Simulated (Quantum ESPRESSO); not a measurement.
Consider InTe (Fm-3m).

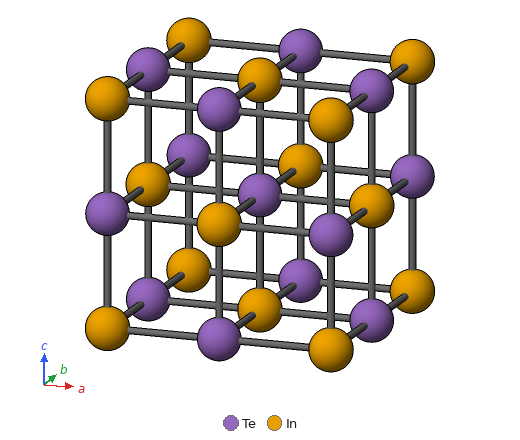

The structure (tellurium purple, indium orange). Some periodic images of atoms are drawn too.

```xyz
2
Lattice="0.0000 3.0800 3.0800 3.0800 0.0000 3.0800 3.0800 3.0800 0.0000" Properties=species:S:1:pos:R:3 pbc="T T T"
Te    3.0800    3.0800    3.0800
In    0.0000    0.0000    0.0000
```

Absorber: atom 2, with 6 Te at 3.08 Å (octahedral, site symmetry m-3m). Method: Quantum ESPRESSO XSpectra, PBEsol, excited-electron core hole (neutral cell), 8-atom cell with 6.2 Å between holes, 4×4×4 k points, dipole transitions, Lorentzian half width 3.96 eV (not a setting of the program: the run's 0.4 eV curve was folded afterwards with a further Lorentzian).

Q: Predict the near-edge structure at the In K edge.

Main maxima up to 30 eV above the zero (height): 4.1 eV (1.22) and 25.2 eV (1.01). A K edge sees empty p states on the absorber. 

The In K spectrum (energy from the energy zero of the input (xe0, at the border of filled and empty states); intensity scaled to a mean of 1 over the first 20 eV; folded afterwards to Lorentzian half width 3.96 eV; the points at xe0, where the cut of filled states can leave a spike, are interpolated):

```
E (eV)  intensity
  -2.0       0.56
  -0.5       0.76
   1.0       0.99
   2.5       1.16
   4.0       1.22
   5.5       1.18
   7.0       1.09
   8.5       1.01
  10.0       0.96
  11.5       0.94
  13.0       0.91
  14.5       0.90
  16.0       0.90
  17.5       0.90
  19.0       0.90
  20.5       0.93
  22.0       0.96
  23.5       1.00
  25.0       1.01
  26.5       1.00
  28.0       0.96
  29.5       0.92
  31.0       0.89
```

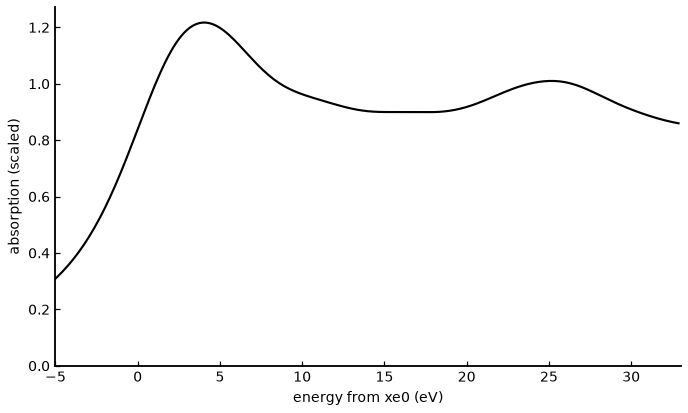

The In K edge.

The primitive cell holds an odd number of electrons, so a spin-paired run has to come out metallic; that is right for a metal, but some such compounds are magnetic or distorted insulators. The holes are only 6.2 Å apart, so the shape is probably not converged with cell size; no larger cell was run here. The structure is a published determination, not relaxed.

Wall times of the underlying runs (PBEsol, InTe, cutoff 41 Ry), all on 4 MPI ranks of Arm Neoverse N1, shared host:

| program | run | atoms | k-mesh | core hole | wall time |
| --- | --- | --- | --- | --- | --- |
| Quantum ESPRESSO's pw.x | SCF | 2 | 8×8×8 | – | 15 s |
| Quantum ESPRESSO's pw.x | SCF | 8 | 4×4×4 | XCH | 53 s |
| Quantum ESPRESSO's xspectra.x | absorption spectrum | 8 | 4×4×4 | XCH | 1.7 min |

Each time is that of one step. Some steps read the files of earlier runs, which need not all be listed here.

[Banner, clock and machine lines of the logs are left out without a mark of their own.]

[Logs are printed without paths, hosts, clocks, repeated set-up lines and the standing remarks that a program may print on its own settings, such as how far it seeks lower states.]

[Hosts, paths, dates, database ids (printed as entryN), source tags and the programs' standing remarks are cut or masked in the printed files.]

[Lists of maxima count a maximum above −3 eV only where it reaches 4 % of the highest in the window and stands out from its surroundings by 2 % of it (1.5 % where it reaches 55 %); shoulders and weaker maxima are passed over, and of the rest the first, up to two pre-edge ones and the few strongest are named.]

[This study's Quantum ESPRESSO runs used version 7.5.]
